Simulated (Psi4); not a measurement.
# C2H3N (isocyanomethane): a chain of runs

We compute a structure relaxation (BP86/pcseg-1), then vibrational wavenumbers of C2H3N (isocyanomethane). 

The results are computed with Psi4 1.11.

**Measured values to compare with.**

NIST CCCBDB quotes, for the gas: dipole moment 3.85 D.

How close the calculation comes is told below.

### Step 1. The system as given

The species is C2H3N (6 atoms), meant as a singlet with charge 0. SMILES: `[C-]#[N+]C`. The coordinates come from a GFN2-xTB relaxation. The run starts from this shape.

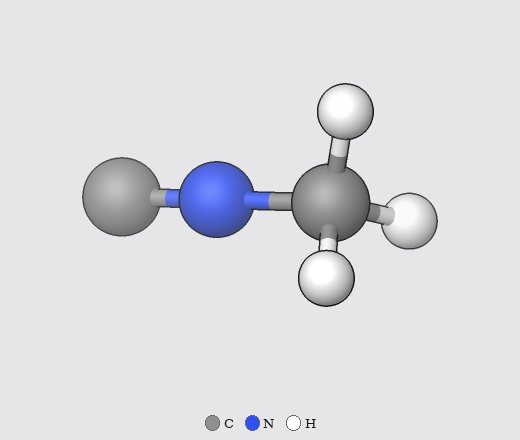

The structure, seen from a chosen angle (carbon grey, nitrogen blue, hydrogen white).

### Step 2. A geometry optimisation at BP86/pcseg-1 (density fitting) (run 1)

job.py

```python
import psi4

psi4.set_memory(1600000000)
psi4.set_num_threads(1)
psi4.core.set_output_file('psi4.out', False)

m = psi4.geometry("""
C      0.795140    -1.710370     0.877810
N      0.349100    -0.756470     0.387710
C     -0.182290     0.392490    -0.201380
H     -1.130340     0.148150    -0.683830
H      0.517240     0.775730    -0.946310
H     -0.348860     1.150470     0.566000
units angstrom
""")

psi4.set_options({
    'basis': 'pcseg-1',
    'geom_maxiter': 60,
})

e, wfn = psi4.optimize('bp86', molecule=m, return_wfn=True)
print(f'bp86 energy: {e:.10f} Eh')
print(m.to_string(dtype='xyz', units='Angstrom'))
```

Command:

```sh
$ python job.py
```

psi4.out:

```text
[...]
  Running in c1 symmetry.
[...]
  Nuclear repulsion =   60.646268190569032
[...]
  Multiplicity = 1
[...]
  Nalpha       = 11
  Nbeta        = 11
[...]
    Number of basis functions: 57
[...]
   @DF-RKS iter   1:  -132.41103843855913   -2.25079e-01   1.27096e-02 ADIIS/DIIS
[...]
   @DF-RKS iter   7:  -132.69272854255999   -1.19371e-12   1.11049e-09 DIIS
[...]
    Orbital Energies [Eh]
    ---------------------
    Doubly Occupied:
       1A    -14.040623     2A     -9.981134     3A     -9.936881
       4A     -0.876238     5A     -0.709043     6A     -0.511495
       7A     -0.433696     8A     -0.433684     9A     -0.303455
      10A     -0.303454    11A     -0.262006
[...]
  @DF-RKS Final Energy:  -132.69272854255999
   => Energetics <=
    Nuclear Repulsion Energy =             59.5107776220897762
    One-Electron Energy =                -295.3621145602077718
    Two-Electron Energy =                 121.9039976688211198
    DFT Exchange-Correlation Energy =     -18.7453892732631289
    Empirical Dispersion Energy =           0.0000000000000000
    VV10 Nonlocal Energy =                  0.0000000000000000
    Total Energy =                       -132.6927285425599905
[...]
 Multipole Moments:
 ------------------------------------------------------------------------------------
     Multipole            Electronic (a.u.)      Nuclear  (a.u.)        Total (a.u.)
 ------------------------------------------------------------------------------------
 L = 1.  Multiply by 2.5417464519 to convert [e a0] to [Debye]
 Dipole X            :          1.1377303           -1.7146840           -0.5769536
 Dipole Y            :         -2.4536198            3.6971528            1.2435330
 Dipole Z            :          1.2586452           -1.8966189           -0.6379737
 Magnitude           :                                                    1.5120384
[...]
  -Total Gradient:
     Atom            X                  Y                   Z
    ------   -----------------  -----------------  -----------------
       1        0.000085134130    -0.000092856834     0.000056531750
       2       -0.000215015810     0.000300661729    -0.000170588995
       3        0.000167205552    -0.000286473693     0.000154361546
       4       -0.000022660795     0.000022211017    -0.000017890000
       5       -0.000003315626     0.000026951649    -0.000021864598
       6       -0.000014212743     0.000032169144    -0.000003552820
[...]
    Final optimized geometry and variables:
    Molecular point group: c1
    Full point group: C1
    Geometry (in Angstrom), charge = 0, multiplicity = 1:
    C            0.530662950545    -1.141647072055     0.585906923962
    N            0.076227008246    -0.166206785657     0.085081600866
    C           -0.466019803945     1.004422636698    -0.515299641521
    H           -1.426309814197     0.766003223587    -1.006130746390
    H            0.235588566609     1.399692424432    -1.271224222803
    H           -0.638098376708     1.777547491205     0.254492589871
[...]
```

The script printed:

```text
Some dependencies such as QCElemental have not yet finished migration to pydantic v2. If issues are encountered please downgrade pydantic or upgrade QCElemental as appropriate
Optimizer: Optimization complete!
bp86 energy: -132.6927285426 Eh
6
0 1 C2H3N
C                     0.530662950545    -1.141647072055     0.585906923962
N                     0.076227008246    -0.166206785657     0.085081600866
C                    -0.466019803945     1.004422636698    -0.515299641521
H                    -1.426309814197     0.766003223587    -1.006130746390
H                     0.235588566609     1.399692424432    -1.271224222803
H                    -0.638098376708     1.777547491205     0.254492589871
```

Wall time 9.6 s (1 thread of Intel Xeon 6975P-C (Granite Rapids), shared host); peak memory 0.45 GiB.

The path in brief:

| step | energy from the first frame kept (eV) | largest force (eV/Å) |
| --- | --- | --- |
| 0 | 0.0000 | 2.7591 |
| 1 | -0.0583 | 0.3127 |
| 2 | -0.0592 | 0.0604 |
| 3 | -0.0592 | 0.0209 |

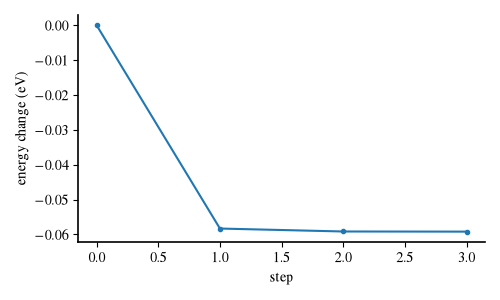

Energy along the run.

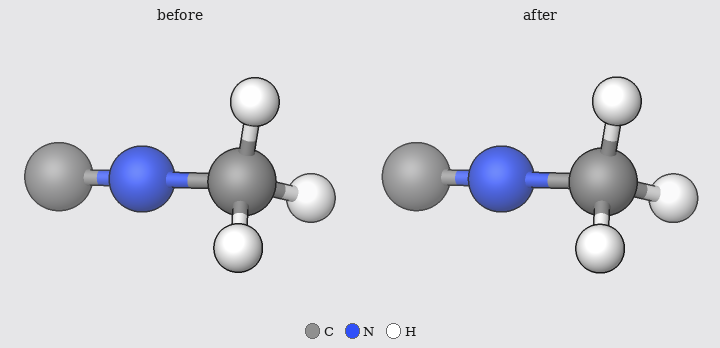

Before and after, at one scale.

After the run. Bond lengths: C1–N2 1.187 Å, N2–C3 1.423 Å, C3–H4 1.104 Å, C3–H5 1.104 Å, C3–H6 1.104 Å. Angles: C1–N2–C3 179.9°, N2–C3–H4 110.0°, N2–C3–H5 109.9°, N2–C3–H6 109.9°, H4–C3–H5 109.0°, H4–C3–H6 109.0°, H5–C3–H6 109.0°.

### Step 3. Vibrational wavenumbers at BP86/pcseg-1 (density fitting) (run 2)

input.dat

```
memory 1600 mb

molecule {
  0 1
  C      0.805441    -1.734358     0.889950
  N      0.351005    -0.758918     0.389124
  C     -0.191242     0.411712    -0.211257
  H     -1.151532     0.173292    -0.702088
  H      0.510366     0.806982    -0.967181
  H     -0.363321     1.184837     0.558535
  units angstrom
}

set t 400.0
set rotational_symmetry_number 3

E, wfn = frequency("bp86/pcseg-1", return_wfn=True)
```

Command:

```sh
$ psi4 -i input.dat -o output.dat -n 1
```

output.dat, shortened:

```text
[...]
  Running in c1 symmetry.
[...]
  Nuclear repulsion =   59.510770423309893
[...]
  Multiplicity = 1
[...]
  Nalpha       = 11
  Nbeta        = 11
[...]
    Number of basis functions: 57
[...]
   @DF-RKS iter   1:  -132.42694561865957   -3.03422e-01   1.23893e-02 ADIIS/DIIS
[...]
   @DF-RKS iter  11:  -132.69272635603306   -1.87583e-12   4.78031e-09 DIIS
[...]
  @DF-RKS Final Energy:  -132.69272635603306
   => Energetics <=
    Nuclear Repulsion Energy =             59.5197104962422614
    One-Electron Energy =                -295.3788226209928780
    Two-Electron Energy =                 121.9126482620148693
    DFT Exchange-Correlation Energy =     -18.7462624932973156
    Empirical Dispersion Energy =           0.0000000000000000
    VV10 Nonlocal Energy =                  0.0000000000000000
    Total Energy =                       -132.6927263560330630
[...]
 Multipole Moments:
[...]
  -Total Gradient:
     Atom            X                  Y                   Z
    ------   -----------------  -----------------  -----------------
       1        0.000091514147    -0.000102663870     0.000068243444
       2       -0.000196194648     0.000287281244    -0.000267413980
       3        0.000476270942     0.000383008089     0.000217989316
       4       -0.000066553135     0.000025374903     0.000047090021
       5       -0.000439217355    -0.000175526316     0.000639310798
       6        0.000130507729    -0.000414934302    -0.000708070514
[...]
  ==> Harmonic Vibrational Analysis <==
[...]
  Freq [cm^-1]                 267.0463            269.2326            945.2091
[...]
  IR activ [km/mol]             1.5869              1.6309              7.7142
[...]
  Freq [cm^-1]                1099.9884           1100.2689           1392.6740
[...]
  IR activ [km/mol]             0.0590              0.0564              2.1383
[...]
  Freq [cm^-1]                1430.8567           1431.1852           2155.1631
[...]
  IR activ [km/mol]            15.0790             15.0325             98.1006
[...]
  Freq [cm^-1]                2973.9304           3067.2291           3067.3113
[...]
  IR activ [km/mol]            16.3172              3.0503              3.0502
[...]
  Total E_0, Enthalpy at 0 [K]                                                         -132.64898750 [Eh]
[...]
  Total H, Enthalpy at  400.00 [K]                                                     -132.64194747 [Eh]
[...]
```

The script printed:

```text
Warning: used thermodynamics relations inappropriate for low-frequency modes: ['267.0463' '269.2326']
```

Run time: 71 s. Hardware: 1 thread of Intel Xeon 6975P-C (Granite Rapids), shared host; peak memory 0.44 GiB.

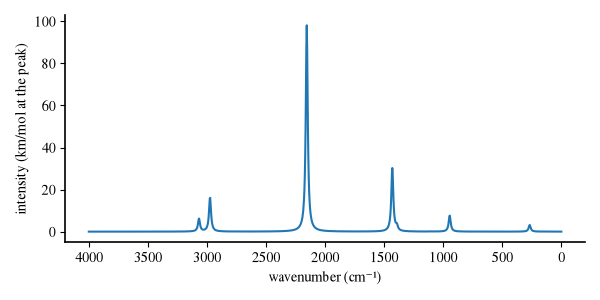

Harmonic infrared spectrum, unscaled, lines broadened by 10 cm⁻¹.

### Step 4. Results

| quantity | value |
| --- | --- |
| run 1, BP86/pcseg-1: total energy at the end | -132.69273 Eh |
| run 1, BP86/pcseg-1: dipole moment | 3.84 D |
| run 1, BP86/pcseg-1: HOMO energy | -7.13 eV |
| run 1, BP86/pcseg-1: LUMO energy | -0.48 eV |
| run 1, BP86/pcseg-1: HOMO–LUMO gap | 6.65 eV |
| run 2, BP86/pcseg-1: lowest harmonic wavenumber | 267 cm⁻¹ |
| run 2, BP86/pcseg-1: highest harmonic wavenumber | 3067 cm⁻¹ |
| run 2, BP86/pcseg-1: zero-point energy | 114.8 kJ/mol |
| run 2, BP86/pcseg-1: ideal-gas entropy at 400 K (symmetry number 3 as used) | 63.0 cal/(mol K) |

**Reading.** The optimisation (run 1, BP86/pcseg-1) took 4 steps and changed the energy by -0.059 eV. All 12 modes (run 2, BP86/pcseg-1) are real, so the shape is a minimum at this level. The measured dipole moment is 3.85 D (NIST CCCBDB); the computed value is within 0.01 D.
